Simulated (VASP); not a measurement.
# The band structure of CsCu₂I₃, by element

CsCu₂I₃, orthorhombic, space group Cmcm (No. 63), a = 10.548 Å, b = 13.172 Å and c = 6.097 Å. Computed with TB-mBJ and spin–orbit coupling in VASP (3 × 3 × 3 k-points). The size of the dots shows how much of each state lies on each element, as shares of the weight projected on atoms.

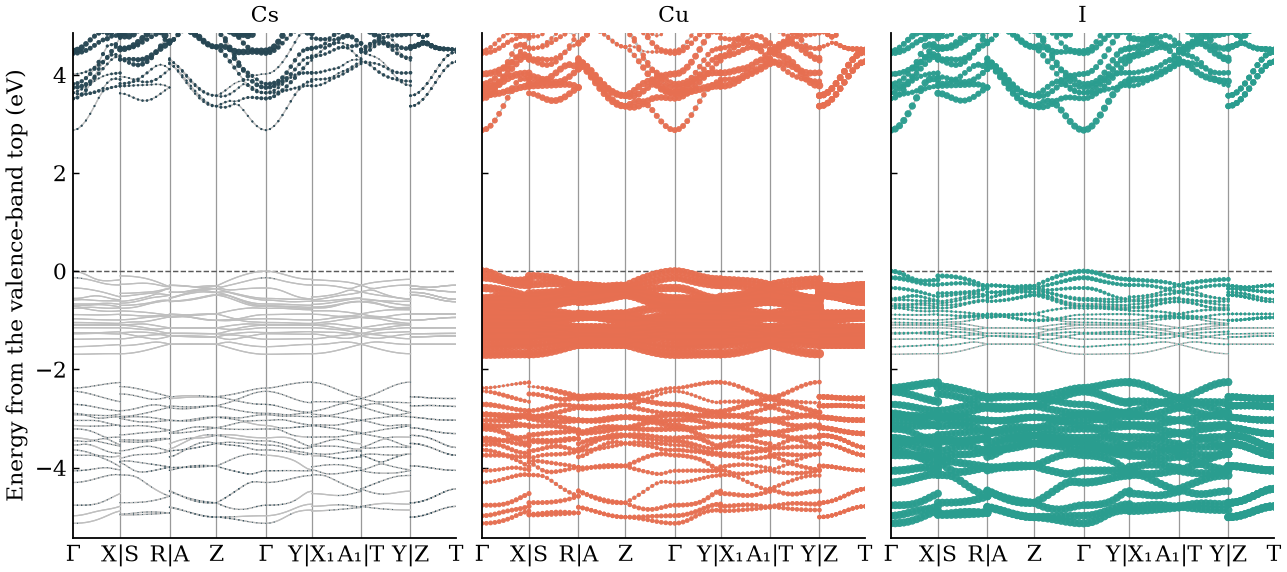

At the valence-band top, at Γ, 71 % of the weight lies on Cu and 29 % on I. At the conduction-band bottom, at Γ, 55 % of the weight lies on I, 40 % on Cu and 5 % on Cs. Both band edges lie at Γ on this path. The gap is 2.87 eV and direct on this path, to within 0.01 eV.

Run time: 18 min on 8 MPI ranks of Intel Xeon 6975P-C (Granite Rapids), shared host (VASP, SCF and bands, TB-mBJ, spin-orbit, CsCu2I3, 12 atoms, k-mesh 3×3×3, cutoff 400 eV).
